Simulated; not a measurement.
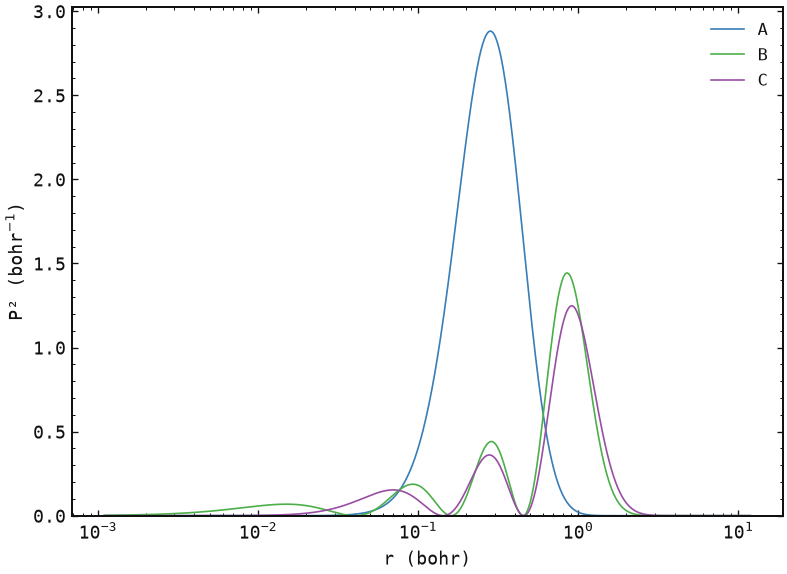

The neutral palladium atom in the configuration [Kr] 4d10. Computed with the in-house radial solver: scalar-relativistic Kohn-Sham, PBE, spin-polarised, spherical densities, finite nucleus.

```
Z 46
configuration [Kr] 4d10 5s0 5p0 4f0 5d0
relativity scalar-relativistic
functional pbe,pbe
spin polarised
nucleus finite rms 4.5318 fm
c 137.035999084
```

Launched within a batch that task.json describes:
```bash
python run_ks.py task.json out
```

The plot shows the radial probability densities P² of 4s, 4p and 3d.

### Which curve belongs to which orbital?

A is 3d; B is 4s; C is 4p. 3d: outer maximum at 0.282 bohr, ⟨r⟩ = 0.358 bohr, 0 nodes, eigenvalue −325.5 eV; 4s: outer maximum at 0.851 bohr, ⟨r⟩ = 0.947 bohr, 3 nodes, eigenvalue −85.3 eV; 4p: outer maximum at 0.910 bohr, ⟨r⟩ = 1.04 bohr, 2 nodes, eigenvalue −51.2 eV.

Run time: the run behind this needed 0.22 s of wall time on one thread of Arm Neoverse V2. The host was shared, so the time is rough.
